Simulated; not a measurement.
# Al2O3 (R-3c): the host for defect calculations

Aim: the runs on the perfect crystal Al2O3 (R-3c) that a defect calculation needs first.

Calculated with an electronic-structure code; plane-wave PAW DFT, PBEsol; relaxation of the host's cell and atoms; PAW set soft_1, in the first sound run; inputs show where later runs differ.

### 1. Starting point

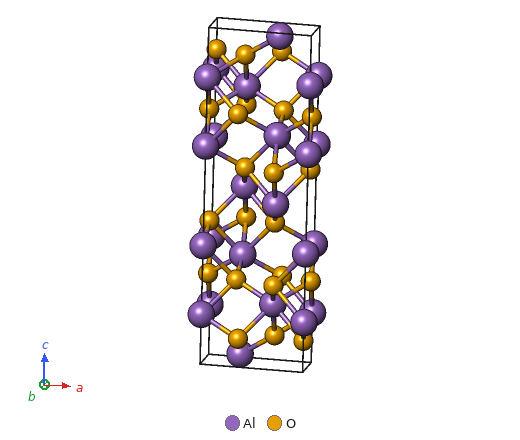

Start, viewed slightly off an axis; aluminium purple, oxygen orange. This picture shows the conventional cell, with its axes. Some periodic images of atoms are drawn too.

### 2. Host cell relaxation

Cell and atoms are relaxed together, until forces and stress fall under their thresholds.

cell/input.yaml reads:

```yaml
crystal:
  lattice:
    - [2.4025136, 1.3870919, 4.3720844]
    - [-2.4025136, 1.3870919, 4.3720844]
    - [0.0, -2.7741838, 4.3720844]
  atoms:
    - { symbol: Al, position: [0.647904, 0.647904, 0.647904] }
    - { symbol: Al, position: [0.852096, 0.852096, 0.852096] }
    - { symbol: Al, position: [0.147904, 0.147904, 0.147904] }
    - { symbol: Al, position: [0.352096, 0.352096, 0.352096] }
    - { symbol: O, position: [0.4438545, 0.0561455, 0.75] }
    - { symbol: O, position: [0.9438545, 0.25, 0.5561455] }
    - { symbol: O, position: [0.0561455, 0.75, 0.4438545] }
    - { symbol: O, position: [0.75, 0.4438545, 0.0561455] }
    - { symbol: O, position: [0.25, 0.5561455, 0.9438545] }
    - { symbol: O, position: [0.5561455, 0.9438545, 0.25] }
basis:
  ecutwfc: 420
  xc_grid: 2
hamiltonian:
  xc: pbesol
  pseudopotentials: { kind: paw, paw: { folder: soft_1 }, xc_functional: pbe }
kpoints:
  mp_grid: { grid: [7, 7, 7] }
scf:
  occupations: { method: fixed }
  max_iter: 100
relax:
  f_tol: 0.005
  max_steps: 60
  cell: {}
output:
  forces: true
  stress: true
checkpoint:
  write: "../cell.run"
  compress: false
  write_wavefunctions: false
  write_every: 100000
```

On the command line:

```
$ dft run input.yaml --threads 32 --pin off --max-ram 84787MiB --backend cpu --events-out ev --progress --plain --runs-dir out
```

Numbers of over 12 decimals in the logs are rounded to 6 here.

What it wrote:

```text
[... repeated set-up lines and file paths are left out, and long positions are rounded to six places ...]
Engine: dft, aarch64-unknown-linux-gnu
Pseudopotentials: kind: paw
Pseudopotential: Al, paw, valence charge 3, recommended cutoff 420 eV (normal), soft_1/Al.paw
Pseudopotential: O, paw, valence charge 6, recommended cutoff 420 eV (normal), soft_1/O.paw
Functional definition: PBEsol
  exchange = pbesol_x
  correlation = pbesol_c
Crystal: 10 atoms, lattice volume = 87.420 Å³
Basis set: ecut = 420 eV, 1707 PW (Γ), exchange–correlation on 72×72×72 points (8 copies of the dense FFT grid, shifted against one another)
Bands: 34, of which v1, the nominal top of the filled ones, is band 24 counted from 1 (23 counted from 0)
Symmetry: 12 space group operations
Space group: R-3c (ITA 167), of the structure as read, at distance tolerance 4.4e-5 Å
k-points: 44 of 343
Non-local potential: Al, projectors of the file, l = 0: 2, l = 1: 2, l = 2: 1
Non-local potential: O, projectors of the file, l = 0: 2, l = 1: 2, l = 2: 1
PAW form: soft (Blöchl's): semilocal exchange-correlation on the pseudo side does not see the compensation charge
PAW frozen core: Al, regenerated for the run's functional, and the local potential with it (the file was generated under x = pbe(κ = 0.804, μ = 0.219515), c = pbe(β = 0.066725))
PAW frozen core: O, regenerated for the run's functional, and the local potential with it (the file was generated under x = pbe(κ = 0.804, μ = 0.219515), c = pbe(β = 0.066725))
PAW one-centre angular grid: Al, 110 points (default); XC on 64 Gauss nodes
PAW one-centre angular grid: O, 110 points (default); XC on 64 Gauss nodes
Initial density: superposition of atomic densities (chi_scale 0.1, normalization cell, long waves kept (reshape's long-wave potential 0.00 eV rms))
Initial wavefunctions: pseudopotential atomic-orbital guess
Functional: x = pbesol(κ = 0.804, μ = 0.123457), c = pbesol(β = 0.046)
SCF iter   1: F=—  HF=-5481.976350 eV  |Δ(HF+E_count)|=         —  Δρ=1.14e-1  dr2=1.11e1  Hψ=5661
preconditioner: auto → Resta (q_TF=auto, 2.469 Å⁻¹)  ε∞=3.3  [insulator: Δε(μ)=6.745 eV  Ē_g=18.002 eV  n_scr=20 (ndim 8)  ℏωp=27.5 eV  f_vac=0.000  ε∞_Penn≈3.3]
SCF iter   2: F=—  HF=-5479.046715 eV  |Δ(HF+E_count)|=    2.93e0  Δρ=4.12e-2  dr2=7.20e-1  Hψ=3199
SCF iter   3: F=—  HF=-5478.900486 eV  |Δ(HF+E_count)|=   1.46e-1  Δρ=2.04e-2  dr2=2.09e-1  Hψ=1399
automatic band count: iteration 3 solves 33 bands in place of 34: the levels show a gap, and the empty bands left out lie too high to hold charge; the band table lists the bands solved (type scf.n_extra_bands for more)
[...]
SCF 1 converged in 7 iterations: F = -5478.866648 eV  dr2 = 1.36e-8
  greatest PAW one-centre occupation: 0.855 electrons in one spin orbital (limit 2), on the O atom at site 9 (counted from 0), in its partial waves of l = 0
relax step   1: F+E_penalty+E_count = -5478.86664780 eV  Δ(F+E_penalty+E_count) = +0.000e0 eV  max|allowed force component| = 5.383e-2 eV/Å  Δτ_max = 0.0000 Å  P = -4.934 GPa  Ω = 87.420 Å³  (7 SCF iters, dr2 threshold 1.00e-7 eV, accepted)
[... the SCF cycles and remarks between the steps are left out from here to the last step ...]
relax step   2: F+E_penalty+E_count = -5478.88897261 eV  Δ(F+E_penalty+E_count) = -2.232e-2 eV  max|allowed force component| = 3.406e-2 eV/Å  Δτ_max = 0.0020 Å  P = -2.743 GPa  Ω = 86.605 Å³  energy of the carried Pulay correction = +2.669e-3 eV  (5 SCF iters, dr2 threshold 1.00e-6 eV, accepted)
relax step   3: F+E_penalty+E_count = -5478.90069714 eV  Δ(F+E_penalty+E_count) = -1.172e-2 eV  max|allowed force component| = 3.339e-2 eV/Å  Δτ_max = 0.0007 Å  P = +0.056 GPa  Ω = 85.619 Å³  energy of the carried Pulay correction = +5.930e-3 eV  (5 SCF iters, dr2 threshold 1.00e-6 eV, accepted)
relax step   4: F+E_penalty+E_count = -5478.90077370 eV  Δ(F+E_penalty+E_count) = -7.656e-5 eV  max|allowed force component| = 1.716e-2 eV/Å  Δτ_max = 0.0009 Å  P = +0.010 GPa  Ω = 85.629 Å³  energy of the carried Pulay correction = +5.895e-3 eV  (4 SCF iters, dr2 threshold 6.97e-8 eV, accepted)
relax step   5: F+E_penalty+E_count = -5478.90078717 eV  Δ(F+E_penalty+E_count) = -1.348e-5 eV  max|allowed force component| = 4.337e-3 eV/Å  Δτ_max = 0.0008 Å  P = -0.010 GPa  Ω = 85.636 Å³  energy of the carried Pulay correction = +5.873e-3 eV  (4 SCF iters, dr2 threshold 1.84e-8 eV, accepted)
relax step   6: F+E_penalty+E_count = -5478.89562576 eV  Δ(F+E_penalty+E_count) = +5.161e-3 eV  max|allowed force component| = 4.297e-3 eV/Å  Δτ_max = 0.0000 Å  P = -0.137 GPa  Ω = 85.636 Å³  stress off target by 1.42e-1 GPa  SCF on the basis re-selected at this cell (its energy is not comparable with the rows above)  (5 SCF iters)
relax step   7: F+E_penalty+E_count = -5478.89580294 eV  Δ(F+E_penalty+E_count) = -1.772e-4 eV  max|allowed force component| = 1.522e-5 eV/Å  Δτ_max = 0.0003 Å  P = -0.002 GPa  Ω = 85.590 Å³  energy of the carried Pulay correction = +1.533e-4 eV  (4 SCF iters, dr2 threshold 5.04e-8 eV, accepted)
iter 1 solved again at ethr=4.12e-8 eV; its pass at ethr=3.10e-3 eV (dr2=1.98e-5 eV) is discarded
SCF iter   1: F=—  HF=-5478.895608 eV  |Δ(HF+E_count)|=         —  Δρ=6.40e-6  dr2=8.76e-9  Hψ=9904
[...]
SCF iter   2: F=—  HF=-5478.895609 eV  |Δ(HF+E_count)|=   8.88e-7  Δρ=3.06e-6  dr2=3.11e-9  Hψ=2386
SCF iter   3: F=—  HF=-5478.895609 eV  |Δ(HF+E_count)|=   2.02e-9  Δρ=8.74e-7  dr2=4.01e-10  Hψ=2391
SCF iter   4: F=-5478.895609 eV  HF=-5478.895609 eV  |Δ(HF+E_count)|=  9.00e-11  Δρ=2.08e-7  dr2=2.35e-11  Hψ=4580
SCF 8 converged in 4 iterations: F = -5478.895609 eV  dr2 = 2.35e-11
relax step   8: F+E_penalty+E_count = -5478.89560894 eV  Δ(F+E_penalty+E_count) = +1.940e-4 eV  max|allowed force component| = 6.235e-6 eV/Å  Δτ_max = 0.0000 Å  P = -0.004 GPa  Ω = 85.590 Å³  stress off target by 4.28e-3 GPa  SCF on the basis re-selected at this cell (its energy is not comparable with the rows above)  (4 SCF iters)
basis re-selected at this cell: Δ(F+E_penalty+E_count) = +1.940e-4 eV, ΔP = -0.002 GPa vs the last step (what re-selecting the basis moved, of the pressure what is left beyond the Pulay correction that the steps carried, after the strain that the cell walked [...]
SCF converged after 4 iterations
Free energy (F): -5478.895609 eV
Harris-Foulkes:  -5478.895609 eV  (|F-HF|=1.09e-11)
Internal energy: -5478.895609 eV  (E = F + TS)
E sigma→0 (E₀):  -5478.895609 eV
Fermi energy:    7.505287 eV
--- Per-component energies (eV) ---
  E_band       = 56.362968
  E_kinetic    = 1136.317995
  E_local      = -1961.673058  (includes V_loc(G=0)·N_el)
  E_nonlocal   = 353.346559
  E_hartree    = 741.660506
  E_xc         = -584.977166
  E_vxc        = -676.777799  (∫ρ·V_xc dr)
  E_paw        = -2772.327597  (= ΣΔE_a)
  E_vpaw       = -278.176412  (= ΣTr[D̂ρ^β])
  E_aug_tail   = 0.004758  (compensation charges beyond the density's cutoff)
  E_ewald      = -2391.535890
  E_core_change = 0.288284  (= ΣΔE_core)
  E_smearing   = -0.000000  (= −TS)
  E_closure    = -0.000000  (closes the sum)
  Σ components = -5478.895609   (vs F -5478.895609, Δ=0.00e0)
--- Forces (eV/Å), atoms counted from 1 ---
  atom   1  Al    -0.00000000     0.00000000     0.00000623
  atom   2  Al    -0.00000000     0.00000000    -0.00000623
  atom   3  Al     0.00000000    -0.00000000     0.00000623
  atom   4  Al     0.00000000    -0.00000000    -0.00000623
  atom   5  O     -0.00000604    -0.00000000    -0.00000000
  atom   6  O     -0.00000302    -0.00000523     0.00000000
  [... 4 more lines of this table ...]
  max |Σ_I F_I| component: 2.31e-18 eV/Å
--- Stress (GPa, compression-positive) ---
       -0.004284      -0.000000       0.000000
       -0.000000      -0.004284       0.000000
        0.000000       0.000000      -0.002935
  P = ⅓ Tr σ = -0.0038 GPa (-0.038 kbar)
--- Relaxed structure (6 steps of the walk, 6 accepted, 2 SCFs on fresh bases) ---
  F+E_penalty+E_count = -5478.89560894 eV   max|allowed force component| = 6.235e-6 eV/Å   (the final SCF, on the basis selected at the relaxed cell)
  cell:  # Å, volume = 85.5896 Å³
    - [2.386653, 1.377935, 4.337623]
    - [-2.386653, 1.377935, 4.337623]
    - [0, -2.755869, 4.337623]
  atoms:
    - { symbol: Al, position: [0.647953, 0.647953, 0.647953] }
    - { symbol: Al, position: [0.852047, 0.852047, 0.852047] }
    - { symbol: Al, position: [0.147953, 0.147953, 0.147953] }
    - { symbol: Al, position: [0.352047, 0.352047, 0.352047] }
    - { symbol: O, position: [0.444168, 0.055832, 0.750000] }
    - { symbol: O, position: [0.944168, 0.250000, 0.555832] }
  [... 4 more lines of this table ...]
```

Elapsed: 2.6 s, on 32 threads of Arm Neoverse V2, shared host; peak memory 0.63 GiB; 56 s of CPU time.

The steps of the relaxation:

```
step  energy less that of the first step (eV)  largest force component (eV/Å)  pressure (GPa)  volume (Å³)
   1                                   0.0000                          0.0538           -4.93        87.42
   2                                  -0.0223                          0.0341           -2.74        86.60
   3                                  -0.0340                          0.0334            0.06        85.62
   4                                  -0.0341                          0.0172            0.01        85.63
   5                                  -0.0341                          0.0043           -0.01        85.64
   6                                  -0.0290                          0.0043           -0.14        85.64
   7                                  -0.0292                          0.0000            0.00        85.59
  8*                                  -0.0290                          0.0000            0.00        85.59
```

Relaxation steps marked * repeat the geometry before them on a plane-wave basis chosen anew for their cell, so energy and pressure can jump there. The log counts 2 steps on a newly chosen plane-wave basis, not all of them marked here; energy and pressure can jump at such steps.

The run keeps the 12 symmetry operations that it works with, so distortions that break them were not tested.

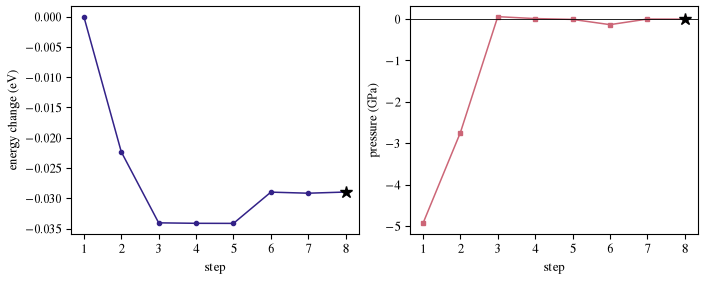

Energy and pressure along the relaxation. Stars mark steps on a basis chosen anew.

```
conventional cell, symmetrised  before   after  change
                         a (Å)   4.805   4.773  -0.7 %
                         b (Å)   4.805   4.773  -0.7 %
                         c (Å)  13.116  13.013  -0.8 %
              volume (Å³/atom)    8.74    8.56  -2.1 %
```

This step gave:

```yaml
pressure: -0.003835 GPa
```

The relaxation ends with a pressure of 0.00 GPa.

### 3. Dielectric tensors of the host

The response to a uniform electric field gives the electronic dielectric tensor.

This step: plane-wave PAW DFPT, PBEsol; dielectric tensors, Born charges and zone-centre modes of the host; PAW set soft_1.

eps/input.yaml reads:

```yaml
crystal:
  lattice:
    - [2.3866526644, 1.3779345583, 4.3376225335]
    - [-2.3866526644, 1.3779345583, 4.3376225335]
    - [0.0, -2.7558691165, 4.3376225335]
  atoms:
    - { symbol: Al, position: [0.6479531977, 0.6479531977, 0.6479531977] }
    - { symbol: Al, position: [0.8520468023, 0.8520468023, 0.8520468023] }
    - { symbol: Al, position: [0.1479531977, 0.1479531977, 0.1479531977] }
    - { symbol: Al, position: [0.3520468023, 0.3520468023, 0.3520468023] }
    - { symbol: O, position: [0.4441683054, 0.0558316946, 0.75] }
    - { symbol: O, position: [0.9441683054, 0.25, 0.5558316946] }
    - { symbol: O, position: [0.0558316946, 0.75, 0.4441683054] }
    - { symbol: O, position: [0.75, 0.4441683054, 0.0558316946] }
    - { symbol: O, position: [0.25, 0.5558316946, 0.9441683054] }
    - { symbol: O, position: [0.5558316946, 0.9441683054, 0.25] }
basis:
  ecutwfc: 420
hamiltonian:
  xc: pbesol
  pseudopotentials: { kind: paw, paw: { folder: soft_1 }, xc_functional: pbe }
kpoints:
  mp_grid: { grid: [6, 6, 6] }
scf:
  occupations: { method: fixed }
  max_iter: 100
phonons:
  method: dfpt
  dielectric: true
  rigid_motions: translations
```

What it wrote:

```text
[...]
Crystal: 10 atoms, lattice volume = 85.590 Å³
Basis set: ecut = 420 eV, 1653 PW (Γ), exchange–correlation on 72×72×72 points (8 copies of the dense FFT grid, shifted against one another)
Bands: 34, of which v1, the nominal top of the filled ones, is band 24 counted from 1 (23 counted from 0)
Symmetry: 12 space group operations
k-points: 112 of 216 (irreducible under 1 space group operation, time reversal used)
[...]
SCF iter   1: F=—  HF=-5482.114746 eV  |Δ(HF+E_count)|=         —  Δρ=1.18e-1  dr2=1.13e1  Hψ=14498
[...]
SCF iter   9: F=-5478.895573 eV  HF=-5478.895573 eV  |Δ(HF+E_count)|=  1.16e-10  Δρ=9.60e-8  dr2=6.47e-12  Hψ=25874
SCF 1 converged in 9 iterations: F = -5478.895573 eV  dr2 = 6.47e-12
[...]
NSCF: frozen V_eff on 6 k-points
DFPT response loops at Γ: preconditioner auto → none (the input reference at scf.mixing.eps_inf says where Resta's filter doesn't serve); β = 0.50; Broyden in place of MSR1
SCF converged after 9 iterations
Free energy (F): -5478.895573 eV
[...]
Internal energy: -5478.895573 eV  (E = F + TS)
E sigma→0 (E₀):  -5478.895573 eV
Fermi energy:    7.505287 eV
[...]
--- Band table (eV; the first three rows and the last of 112) ---
[...]
--- Phonons (Γ-DFPT): 5 representative perturbations + reference, on 112 of 216 k-points (Σ response iterations 15) ---
  k mesh reduced under 1 symmetry operation, with k and −k counted as one. Each operation leaves every solved perturbation unchanged. A smaller set is not considered because the run solves the response to a homogeneous field
  ASR residual: 3.562e-5 → 0.000e0 eV/Å²; symmetrization residual: 2.668e-5 eV/Å²
  ASR residual per site (eV/Å²): 2.47e-5 2.47e-5 2.47e-5 2.47e-5 3.56e-5 2.70e-5 2.70e-5 2.70e-5 2.70e-5 3.56e-5
  Γ frequencies (cm⁻¹): 0.00 0.00 0.00 298.24 363.84 363.84 377.31 377.31 383.84 406.16 421.09 421.09 425.52 425.52 433.81 433.81 514.51 558.01 558.01 562.64 562.64 569.03 589.66 614.84 614.84 625.67 674.54 730.66 730.66 731.24
  ε∞ (high-frequency dielectric tensor):
        3.294920     0.000000    -0.000000
        0.000000     3.294920    -0.000000
        0.000000    -0.000000     3.256330
  ε⁰ (static dielectric tensor: ions relaxed, cell fixed):
        9.663769     0.000000    -0.000000
        0.000000     9.663769     0.000000
       -0.000000     0.000000    11.746694
  ε⁰ − ε∞ (ionic part):
        6.368849     0.000000    -0.000000
        0.000000     6.368849     0.000000
       -0.000000     0.000000     8.490364
  softest optical mode at Γ: 298.24 cm⁻¹; the repairs (sum rule, projections) moved no ω² at Γ by more than (3.83 cm⁻¹)²
  Born effective charges Z* (e; rows j = field, columns β = displacement):
    site 0:
         2.97855   -0.03055    0.00000
         0.03055    2.97855   -0.00000
        -0.00000   -0.00000    2.94565
    site 1:
         2.97855    0.03055   -0.00000
        -0.03055    2.97855   -0.00000
         0.00000   -0.00000    2.94565
    site 2:
         2.97855    0.03055   -0.00000
        -0.03055    2.97855   -0.00000
         0.00000   -0.00000    2.94565
    site 3:
         2.97855   -0.03055    0.00000
         0.03055    2.97855   -0.00000
        -0.00000   -0.00000    2.94565
    site 4:
        -2.08733    0.00000   -0.00000
        -0.00000   -1.88407    0.27155
         0.00000    0.36483   -1.96377
    site 5:
        -1.93489   -0.08802    0.23517
        -0.08802   -2.03652   -0.13578
         0.31595   -0.18242   -1.96377
    site 6:
        -1.93489   -0.08802    0.23517
        -0.08802   -2.03652   -0.13578
         0.31595   -0.18242   -1.96377
    site 7:
        -1.93489    0.08802   -0.23517
         0.08802   -2.03652   -0.13578
        -0.31595   -0.18242   -1.96377
    site 8:
        -1.93489    0.08802   -0.23517
         0.08802   -2.03652   -0.13578
        -0.31595   -0.18242   -1.96377
    site 9:
        -2.08733    0.00000   -0.00000
        -0.00000   -1.88407    0.27155
        -0.00000    0.36483   -1.96377
  Z* charge neutrality: 1.709e-5 e pre-enforcement
  k-mesh period / interband length: 28.6 Å / 1.27 Å = 22.51 at k = (0.0000, 0.0000, 0.0000), direct gap 6.038 eV — 14 or more, which is no proof of convergence
  optical modes at Γ without the LO–TO term, one row a degenerate level:
      ω (cm⁻¹)  modes    IR ((D/Å)²/amu)
        298.24      1             0.0000
[...]
optical modes at Γ + LO–TO along q̂ = [1.0000, 0.0000, 0.0000]:
      ω (cm⁻¹)  modes    IR ((D/Å)²/amu)
[...]
optical modes at Γ + LO–TO along q̂ = [0.0000, 1.0000, 0.0000]:
      ω (cm⁻¹)  modes    IR ((D/Å)²/amu)
[...]
optical modes at Γ + LO–TO along q̂ = [0.0000, 0.0000, 1.0000]:
      ω (cm⁻¹)  modes    IR ((D/Å)²/amu)
[...]
433.81      2             0.0000
        487.20      1             2.0851
        514.51      1             0.0000
        558.01      2            81.4600
        562.64      2             0.0000
        589.66      1             0.0000
        614.84      2             7.4447
        625.67      1             0.0000
        674.54      1             0.0000
        730.66      2             0.0000
        731.24      1             0.0000
        851.48      1            62.1090
```

Elapsed: 13 s, on 32 threads; peak memory 1.4 GiB.

Electronic dielectric tensor:

```
3.29 0.00 0.00
0.00 3.29 0.00
0.00 0.00 3.26
```

Static dielectric tensor:

```
 9.66  0.00  0.00
 0.00  9.66  0.00
 0.00  0.00 11.75
```

The principal values of the electronic dielectric tensor are 3.26, 3.29 and 3.29. The principal values of the static dielectric tensor are 9.66, 9.66 and 11.75.

(Part 1 of 2 ends here.)

[Logs are printed without paths, hosts, clocks, repeated set-up lines and the standing remarks that a program may print on its own settings, such as how far it seeks lower states.]

[Hosts, paths, dates, database ids (printed as entryN), source tags and the programs' standing remarks are cut or masked in the printed files.]

[Runs of the host that timed out are not shown.]

[For some hosts the program warned that the k-mesh of the response run may be too coarse for force constants and the static dielectric constant; such warnings are not always shown.]
